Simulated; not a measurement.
## Molecular dynamics of C4H12OSi (part 1 of 3)

System: C4H12OSi, SMILES CC(C)(C)O[SiH3].
Method: RKS revPBE-d3bj/def2-SVP.

The geometry comes from this level: PBE0-D4/def2-TZVP. Figures and captions count atoms from 1; the log counts them from 0 in places.

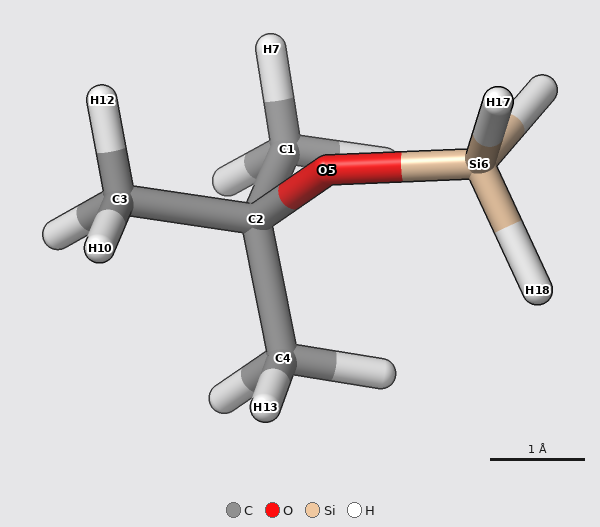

The input geometry (stick view, seen at a tilt; atoms are numbered from 1 in the order of the input).

Key numbers

```tsv
quantity	value
outcome	finished
mean temperature over the second half	154 K
trajectory	30 steps, 30 fs
ensemble	nve
temperature in the input	300 K
time step	1 fs
potential energy (last step)	−14258.9607 eV
mean-field energy (last step)	−14257.9473 eV
dispersion energy (last step)	−1.0133 eV
SCF solution under orbital rotations (last step)	stable
largest force (length of the vector) (last step)	3.220 eV/Å
dipole moment (last step)	1.55 D
hardware	4 threads of Arm Neoverse V2, 23 GiB of memory available, shared host
wall time	56 s (CPU time 3.5 min)
peak memory	0.74 GiB
```

Notes

So short a trajectory is not equilibrated.

Input file
```yaml
crystal:
  periodic: [false, false, false]
  atoms:
    - {symbol: C, position_ang: [0.080617, -1.541435, 0.092048]}
    - {symbol: C, position_ang: [0.374802, -0.082745, -0.224348]}
    - {symbol: C, position_ang: [1.860522, 0.120441, -0.465100]}
    - {symbol: C, position_ang: [-0.428832, 0.381070, -1.429942]}
    - {symbol: O, position_ang: [0.056141, 0.729103, 0.908822]}
    - {symbol: Si, position_ang: [-1.375412, 0.963678, 1.667685]}
    - {symbol: H, position_ang: [0.623857, -1.852591, 0.986693]}
    - {symbol: H, position_ang: [-0.986582, -1.701832, 0.264870]}
    - {symbol: H, position_ang: [0.385775, -2.181737, -0.738448]}
    - {symbol: H, position_ang: [2.069659, 1.173801, -0.660925]}
    - {symbol: H, position_ang: [2.198350, -0.468096, -1.320796]}
    - {symbol: H, position_ang: [2.429604, -0.184236, 0.415216]}
    - {symbol: H, position_ang: [-0.249855, 1.441285, -1.620358]}
    - {symbol: H, position_ang: [-0.142781, -0.183539, -2.320003]}
    - {symbol: H, position_ang: [-1.500565, 0.236612, -1.271301]}
    - {symbol: H, position_ang: [-1.939758, -0.299566, 2.220381]}
    - {symbol: H, position_ang: [-1.088549, 1.902247, 2.777821]}
    - {symbol: H, position_ang: [-2.404292, 1.558838, 0.769484]}
basis:
  gaussian: {orbitals: def2-SVP}
hamiltonian: {xc: {name: revPBE}, dispersion: d3bj}
md: {timestep: 1 fs, n_steps: 30, ensemble: nve, temperature: 300, initial_velocities: maxwell_boltzmann, seed: 682}
```

Launched with:
```bash
dft run in.yaml --threads 4 --pin off --events-out ev --progress --plain --max-ram 11315MiB
```

Log
```
Functional definition: revPBE
  name "revPBE"
  cite "Zhang & Yang, Phys. Rev. Lett. 80, 890 (1998) doi:10.1103/PhysRevLett.80.890"
  cite "Perdew, Burke & Ernzerhof, Phys. Rev. Lett. 77, 3865 (1996) doi:10.1103/PhysRevLett.77.3865"
  parameter kappa = 1.245
  parameter beta = 0.06672455060314922
  exchange = pbe_x(kappa = kappa, mu = beta*pi^2/3)
  correlation = pbe_c(beta = beta)
1667 factors; their error is unknown
mean field evaluation 1: about -14244.0218 eV, gradient 7.7e1 eV
mean field evaluation 2: about -14213.1541 eV, gradient 1.4e2 eV
mean field evaluation 4: about -14258.1934 eV, gradient 8.8e0 eV
mean field evaluation 8: about -14258.3508 eV, gradient 1.5e-1 eV
mean field evaluation 16: about -14258.2635 eV, gradient 3.6e-4 eV
mean field -14258.26348102 eV, -523.9815183294 hartree, gradient 1.3e-5 eV, S^2 0.000000; 0 other end points of the search recorded, 0 dependent functions left out
the calculation of the forces begins
reference -14258.26353161 eV, -523.9815201884 hartree; 29, 29 occupied and 119, 119 virtual orbitals, 1667 factors
md step     0: t =     0.00 fs  T =   300.0 K  F+E_penalty+E_count = -14259.33202294 eV  E_kin = 0.620448 eV  conserved = -14258.71157494 eV  (28 SCF iters)
these checks for a lower state are left out or cut short: starts, cluster_reference, orbital_swaps, neighbouring_geometries, increment
1667 factors; their error is unknown
mean field -14258.21080980 eV, -523.9795826977 hartree, gradient 1.8e-5 eV, S^2 0.000000; 0 other end points of the search recorded, 0 dependent functions left out
the calculation of the forces begins
reference -14258.21086030 eV, -523.9795845534 hartree; 29, 29 occupied and 119, 119 virtual orbitals, 1667 factors
md step     1: t =     1.00 fs  T =   276.7 K  F+E_penalty+E_count = -14259.28020594 eV  E_kin = 0.572213 eV  conserved = -14258.70799301 eV  (30 SCF iters, 3 dispersion substeps)
[... from here on the SCF iterations and repeated set-up lines of each step are left out, up to the last step ...]
md step     2: t =     2.00 fs  T =   241.6 K  F+E_penalty+E_count = -14259.20275577 eV  E_kin = 0.499716 eV  conserved = -14258.70303987 eV  (30 SCF iters, 3 dispersion substeps)
md step     3: t =     3.00 fs  T =   224.2 K  F+E_penalty+E_count = -14259.16860360 eV  E_kin = 0.463700 eV  conserved = -14258.70490333 eV  (30 SCF iters, 3 dispersion substeps)
md step     4: t =     4.00 fs  T =   216.1 K  F+E_penalty+E_count = -14259.15515730 eV  E_kin = 0.446894 eV  conserved = -14258.70826360 eV  (30 SCF iters, 3 dispersion substeps)
md step     5: t =     5.00 fs  T =   196.2 K  F+E_penalty+E_count = -14259.11318882 eV  E_kin = 0.405864 eV  conserved = -14258.70732478 eV  (30 SCF iters, 3 dispersion substeps)
md step     6: t =     6.00 fs  T =   167.3 K  F+E_penalty+E_count = -14259.05057093 eV  E_kin = 0.346002 eV  conserved = -14258.70456893 eV  (30 SCF iters, 3 dispersion substeps)
md step     7: t =     7.00 fs  T =   147.1 K  F+E_penalty+E_count = -14259.00697220 eV  E_kin = 0.304296 eV  conserved = -14258.70267589 eV  (30 SCF iters, 3 dispersion substeps)
md step     8: t =     8.00 fs  T =   150.0 K  F+E_penalty+E_count = -14259.01264640 eV  E_kin = 0.310276 eV  conserved = -14258.70237015 eV  (30 SCF iters, 3 dispersion substeps)
md step     9: t =     9.00 fs  T =   177.3 K  F+E_penalty+E_count = -14259.07141706 eV  E_kin = 0.366636 eV  conserved = -14258.70478078 eV  (30 SCF iters, 3 dispersion substeps)
md step    10: t =    10.00 fs  T =   210.6 K  F+E_penalty+E_count = -14259.14499193 eV  E_kin = 0.435612 eV  conserved = -14258.70937971 eV  (30 SCF iters, 3 dispersion substeps)
md step    11: t =    11.00 fs  T =   220.7 K  F+E_penalty+E_count = -14259.16735408 eV  E_kin = 0.456345 eV  conserved = -14258.71100954 eV  (30 SCF iters, 3 dispersion substeps)
md step    12: t =    12.00 fs  T =   200.3 K  F+E_penalty+E_count = -14259.12029018 eV  E_kin = 0.414189 eV  conserved = -14258.70610141 eV  (30 SCF iters, 3 dispersion substeps)
md step    13: t =    13.00 fs  T =   180.7 K  F+E_penalty+E_count = -14259.07567466 eV  E_kin = 0.373781 eV  conserved = -14258.70189336 eV  (30 SCF iters, 3 dispersion substeps)
md step    14: t =    14.00 fs  T =   186.7 K  F+E_penalty+E_count = -14259.09168335 eV  E_kin = 0.386099 eV  conserved = -14258.70558432 eV  (31 SCF iters, 3 dispersion substeps)
md step    15: t =    15.00 fs  T =   197.9 K  F+E_penalty+E_count = -14259.11903675 eV  E_kin = 0.409354 eV  conserved = -14258.70968295 eV  (31 SCF iters, 3 dispersion substeps)
md step    16: t =    16.00 fs  T =   187.2 K  F+E_penalty+E_count = -14259.09573945 eV  E_kin = 0.387163 eV  conserved = -14258.70857616 eV  (30 SCF iters, 3 dispersion substeps)
md step    17: t =    17.00 fs  T =   157.6 K  F+E_penalty+E_count = -14259.03136970 eV  E_kin = 0.325985 eV  conserved = -14258.70538500 eV  (30 SCF iters, 3 dispersion substeps)
md step    18: t =    18.00 fs  T =   130.1 K  F+E_penalty+E_count = -14258.97221157 eV  E_kin = 0.269144 eV  conserved = -14258.70306769 eV  (30 SCF iters, 3 dispersion substeps)
md step    19: t =    19.00 fs  T =   122.0 K  F+E_penalty+E_count = -14258.95481679 eV  E_kin = 0.252263 eV  conserved = -14258.70255410 eV  (30 SCF iters, 3 dispersion substeps)
md step    20: t =    20.00 fs  T =   136.4 K  F+E_penalty+E_count = -14258.98665260 eV  E_kin = 0.282017 eV  conserved = -14258.70463603 eV  (30 SCF iters, 3 dispersion substeps)
md step    21: t =    21.00 fs  T =   158.2 K  F+E_penalty+E_count = -14259.03556983 eV  E_kin = 0.327200 eV  conserved = -14258.70837017 eV  (30 SCF iters, 3 dispersion substeps)
md step    22: t =    22.00 fs  T =   164.3 K  F+E_penalty+E_count = -14259.04906210 eV  E_kin = 0.339775 eV  conserved = -14258.70928755 eV  (31 SCF iters, 3 dispersion substeps)
md step    23: t =    23.00 fs  T =   152.1 K  F+E_penalty+E_count = -14259.01938361 eV  E_kin = 0.314510 eV  conserved = -14258.70487370 eV  (31 SCF iters, 3 dispersion substeps)
md step    24: t =    24.00 fs  T =   149.1 K  F+E_penalty+E_count = -14259.01052990 eV  E_kin = 0.308310 eV  conserved = -14258.70222040 eV  (31 SCF iters, 3 dispersion substeps)
md step    25: t =    25.00 fs  T =   169.4 K  F+E_penalty+E_count = -14259.05730218 eV  E_kin = 0.350312 eV  conserved = -14258.70699019 eV  (31 SCF iters, 3 dispersion substeps)
md step    26: t =    26.00 fs  T =   185.3 K  F+E_penalty+E_count = -14259.09408607 eV  E_kin = 0.383318 eV  conserved = -14258.71076839 eV  (31 SCF iters, 3 dispersion substeps)
md step    27: t =    27.00 fs  T =   171.6 K  F+E_penalty+E_count = -14259.06347561 eV  E_kin = 0.354952 eV  conserved = -14258.70852337 eV  (31 SCF iters, 3 dispersion substeps)
md step    28: t =    28.00 fs  T =   139.5 K  F+E_penalty+E_count = -14258.99281921 eV  E_kin = 0.288571 eV  conserved = -14258.70424780 eV  (31 SCF iters, 3 dispersion substeps)
md step    29: t =    29.00 fs  T =   117.8 K  F+E_penalty+E_count = -14258.94527130 eV  E_kin = 0.243576 eV  conserved = -14258.70169539 eV  (31 SCF iters, 3 dispersion substeps)
these checks for a lower state are left out or cut short: starts, cluster_reference, orbital_swaps, neighbouring_geometries, increment
1667 factors; their error is unknown
mean field -14257.94727543 eV, -523.9698979884 hartree, gradient 2.5e-5 eV, S^2 0.000000; 0 other end points of the search recorded, 0 dependent functions left out
the calculation of the forces begins
reference -14257.94732763 eV, -523.9698999065 hartree; 29, 29 occupied and 119, 119 virtual orbitals, 1667 factors
1667 factors; their error is unknown
mean field evaluation 256: about -14257.8686 eV, gradient 9.0e0 eV
mean field -14257.94727543 eV, -523.9698979884 hartree, gradient 3.0e-5 eV, S^2 0.000000; 1 other end points of the search recorded, 0 dependent functions left out
the calculation of the forces begins
reference -14257.94732763 eV, -523.9698999065 hartree; 29, 29 occupied and 119, 119 virtual orbitals, 1667 factors
md step    30: t =    30.00 fs  T =   124.9 K  F+E_penalty+E_count = -14258.96060818 eV  E_kin = 0.258377 eV  conserved = -14258.70223139 eV  (30 SCF iters, 3 dispersion substeps)
```

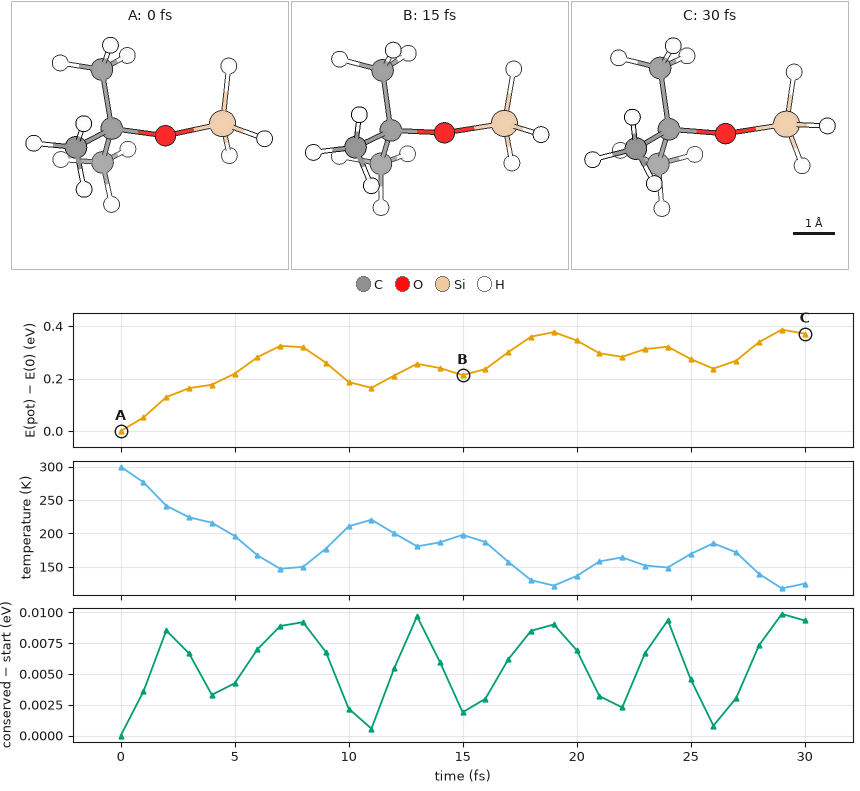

Frames of the molecular dynamics (ball-and-stick, seen at a tilt) above the curves, on which the letters mark them. The trajectory kept here has 31 frames over 30 fs. The temperature starts at 300 K, ranges from 118 to 300 K and averages 154 K over the second half. The potential energy ends 0.371 eV above its first value. The conserved quantity stays within 0.0099 eV. After an unweighted best fit of the last frame on the first, the root-mean-square displacement is 0.26 Å, and H11 has moved furthest (0.43 Å).

```
Total energy: -14258.96066037 eV, -524.0071391980 hartree
Atom 0 at     0.140253    -1.593878     0.098901 Å, force    -0.366053     1.123789     0.557757 eV/Å
Atom 1 at     0.392481    -0.106389    -0.302207 Å, force    -0.210559     0.234695     0.766257 eV/Å
Atom 2 at     1.897916     0.156022    -0.466142 Å, force     0.750211     0.059873    -0.951270 eV/Å
Atom 3 at    -0.443057     0.342152    -1.573717 Å, force    -1.065538     1.168182     2.805087 eV/Å
Atom 4 at     0.043767     0.681572     0.925926 Å, force    -0.317904    -0.030968    -0.634518 eV/Å
Atom 5 at    -1.416213     1.016080     1.734688 Å, force     0.701133    -0.155131    -0.414539 eV/Å
Atom 6 at     0.654641    -1.797119     1.069995 Å, force    -0.099476     0.081264    -0.331166 eV/Å
Atom 7 at    -0.950428    -1.703919     0.273470 Å, force     0.050969    -0.313805    -0.127290 eV/Å
Atom 8 at     0.496275    -2.300712    -0.645145 Å, force     0.124722    -0.455745    -0.575289 eV/Å
Atom 9 at     2.178389     1.211417    -0.250043 Å, force    -0.327996    -0.083239    -0.150918 eV/Å
Atom 10 at     2.322512    -0.104743    -1.489600 Å, force    -0.644090     0.183456     0.580356 eV/Å
Atom 11 at     2.485555    -0.456818     0.227523 Å, force     0.084758    -0.208201     0.433387 eV/Å
Atom 12 at    -0.150319     1.405414    -1.869828 Å, force    -0.143603    -1.131626    -0.051400 eV/Å
Atom 13 at    -0.308442    -0.434801    -2.322942 Å, force    -0.088568    -0.074714    -0.752669 eV/Å
Atom 14 at    -1.560488     0.411571    -1.194400 Å, force     1.607745    -0.302191    -0.985089 eV/Å
Atom 15 at    -2.236981    -0.163199     2.090635 Å, force    -0.184382    -0.571353    -0.022899 eV/Å
Atom 16 at    -1.075921     1.666823     3.019961 Å, force     0.329695     0.178570     0.280280 eV/Å
Atom 17 at    -2.324061     1.948038     1.026336 Å, force    -0.201062     0.297145    -0.426077 eV/Å
Dipole moment:     0.047134    -0.179710    -0.264479 e Å
```

Trajectory as extended XYZ (Å, eV, eV/Å), 31 frames, from step=0 to step=30
```
18
Properties=species:S:1:pos:R:3:forces:R:3 step=0 time_fs=0.0 energy=-14259.33202 temperature=300.0
C     0.0806   -1.5414    0.0920    0.0043  -0.0106  -0.0275
C     0.3748   -0.0827   -0.2243    0.0271  -0.0385  -0.0585
C     1.8605    0.1204   -0.4651    0.0191  -0.0249  -0.0381
C    -0.4288    0.3811   -1.4299    0.0078  -0.0229  -0.0181
O     0.0561    0.7291    0.9088    1.0211   0.1655  -0.1182
Si   -1.3754    0.9637    1.6677   -0.8434   0.1394   0.4485
H     0.6239   -1.8526    0.9867    0.2559  -0.1651   0.4435
H    -0.9866   -1.7018    0.2649   -0.5112  -0.0965   0.0817
H     0.3858   -2.1817   -0.7384    0.1382  -0.3385  -0.3936
H     2.0697    1.1738   -0.6609    0.1146   0.5217  -0.0874
H     2.1984   -0.4681   -1.3208    0.1867  -0.2802  -0.4161
H     2.4296   -0.1842    0.4152    0.2897  -0.1386   0.4357
H    -0.2499    1.4413   -1.6204    0.0730   0.5231  -0.1014
H    -0.1428   -0.1835   -2.3200    0.1187  -0.2632  -0.4529
H    -1.5006    0.2366   -1.2713   -0.5191  -0.0669   0.0574
H    -1.9398   -0.2996    2.2204   -0.1574  -0.2800   0.1603
H    -1.0885    1.9022    2.7778    0.0414   0.2180   0.2660
H    -2.4043    1.5588    0.7695   -0.2666   0.1582  -0.1813
18
Properties=species:S:1:pos:R:3:forces:R:3 step=1 time_fs=1.0 energy=-14259.28021 temperature=276.7
C     0.0845   -1.5344    0.0939   -0.0433  -0.4471  -0.4182
C     0.3685   -0.0812   -0.2263    0.3482   0.0243  -0.1607
C     1.8618    0.1189   -0.4636    0.1442   0.1446   0.5529
C    -0.4351    0.3819   -1.4383    1.3621  -0.7126  -0.2284
O     0.0525    0.7219    0.9091    1.0388   0.2224  -0.1155
Si   -1.3748    0.9644    1.6694   -1.0261   0.0315   0.4326
H     0.6302   -1.8305    0.9911    0.2731  -0.2025   0.4566
H    -0.9866   -1.6877    0.2783   -0.3557  -0.1634   0.0072
H     0.4021   -2.1882   -0.7459   -0.0902  -0.0044   0.0854
H     2.0831    1.1748   -0.6400    0.0624   0.4993  -0.0716
H     2.2112   -0.4462   -1.3176    0.2210  -0.4900  -0.7353
H     2.4510   -0.2019    0.4151   -0.0390  -0.0248   0.1256
H    -0.2517    1.4286   -1.6149    0.2231   0.9987  -0.3255
H    -0.1328   -0.2211   -2.3179   -0.1097   0.1533  -0.0898
H    -1.4733    0.2540   -1.2666   -1.7425  -0.2842   0.1794
H    -1.9545   -0.3120    2.2183   -0.0761  -0.0301   0.0734
H    -1.0602    1.8972    2.7782   -0.0185   0.1983   0.2648
H    -2.3940    1.5758    0.7539   -0.1716   0.0867  -0.0328
18
Properties=species:S:1:pos:R:3:forces:R:3 step=2 time_fs=2.0 energy=-14259.20276 temperature=241.6
C     0.0883   -1.5278    0.0955   -0.1186  -0.8972  -0.5536
C     0.3625   -0.0797   -0.2283    0.6457   0.0807  -0.2542
C     1.8631    0.1175   -0.4616    0.4073   0.2942   0.8401
C    -0.4402    0.3823   -1.4468    2.1720  -1.1267  -0.3931
O     0.0495    0.7148    0.9093    1.0275   0.2836  -0.0995
Si   -1.3745    0.9651    1.6713   -1.1847  -0.0250   0.4292
H     0.6392   -1.8103    0.9998    0.1867  -0.1883   0.3038
H    -0.9900   -1.6751    0.2918   -0.0906  -0.2096  -0.0813
H     0.4176   -2.1947   -0.7526   -0.2890   0.2769   0.4869
H     2.0972    1.1805   -0.6198   -0.0219   0.3028  -0.0331
H     2.2261   -0.4289   -1.3214    0.1611  -0.5116  -0.7846
H     2.4720   -0.2197    0.4163   -0.3584   0.0938  -0.1747
H    -0.2514    1.4255   -1.6125    0.3001   1.1167  -0.4703
H    -0.1239   -0.2571   -2.3166   -0.3303   0.5512   0.2192
H    -1.4628    0.2687   -1.2601   -2.3621  -0.3984   0.2283
H    -1.9700   -0.3247    2.2170    0.0089   0.2134  -0.0092
H    -1.0320    1.8940    2.7810   -0.0901   0.1400   0.2158
H    -2.3854    1.5936    0.7379   -0.0637   0.0037   0.1304
18
Properties=species:S:1:pos:R:3:forces:R:3 step=3 time_fs=3.0 energy=-14259.16860 temperature=224.2
C     0.0920   -1.5219    0.0965   -0.1951  -1.2508  -0.4227
C     0.3569   -0.0781   -0.2305    0.9023   0.1252  -0.3274
C     1.8648    0.1164   -0.4589    0.7362   0.3804   0.7303
C    -0.4436    0.3817   -1.4557    1.9586  -1.1217  -0.3146
O     0.0471    0.7078    0.9094    0.9908   0.3491  -0.0729
Si   -1.3747    0.9658    1.6733   -1.2838  -0.0250   0.4313
H     0.6499   -1.7920    1.0115    0.0305  -0.1438   0.0431
H    -0.9943   -1.6645    0.3046    0.1896  -0.2417  -0.1663
H     0.4303   -2.1985   -0.7546   -0.4171   0.4342   0.7184
H     2.1110    1.1892   -0.5999   -0.1212   0.0167   0.0050
H     2.2425   -0.4166   -1.3327   -0.0056  -0.3502  -0.5423
H     2.4895   -0.2367    0.4157   -0.5956   0.1782  -0.3711
H    -0.2482    1.4330   -1.6147    0.2693   0.7935  -0.5191
H    -0.1182   -0.2879   -2.3133   -0.4866   0.8286   0.3676
H    -1.4749    0.2796   -1.2515   -1.9191  -0.3686   0.0960
H    -1.9854   -0.3353    2.2156    0.0826   0.4154  -0.0740
H    -1.0046    1.8922    2.7860   -0.1696   0.0559   0.1335
H    -2.3773    1.6114    0.7232    0.0338  -0.0755   0.2853
```
